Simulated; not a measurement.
# Counting the atoms in a cell of CuI

CuI (space group Cmcm, No. 63), with a = 6.659 Å, b = 6.937 Å and c = 4.257 Å. Cell and atoms were relaxed with LDA.

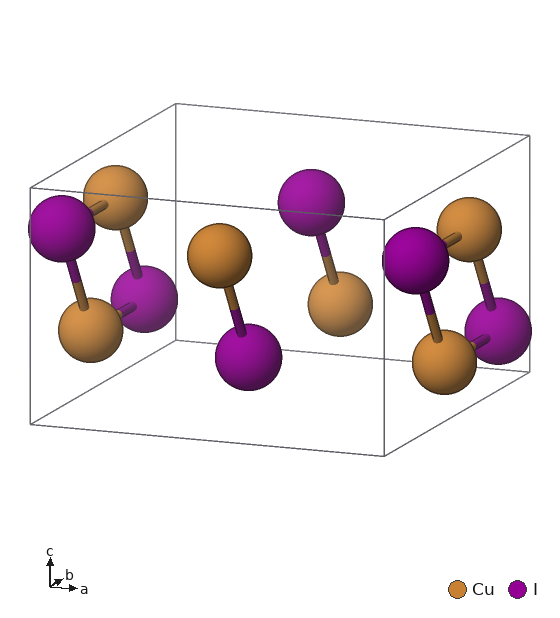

The picture shows more atoms than one cell owns: a corner is shared by eight cells, an edge by four and a face by two. That gives:

| element | place | drawn | share of each | atoms |
| --- | --- | --- | --- | --- |
| Cu | on a face | 4 | 1/2 | 2 |
| Cu | inside | 2 | 1 | 2 |
| I | on a face | 4 | 1/2 | 2 |
| I | inside | 2 | 1 | 2 |

So the cell holds 4 Cu and 4 I, which is four formula units of CuI.

Its volume is 196.63 Å³ and the atoms in it weigh 761.80 u, so the density is 761.80 × 1.6605 / 196.63 = 6.43 g/cm³.

This is not the usual form of CuI, which has the space group F4̄3m.

Run time: 18 s on 4 threads of Arm Neoverse V2, shared host (cell relaxation, LDA, CuI, 4 atoms, k-mesh 6×6×6, cutoff 420 eV).
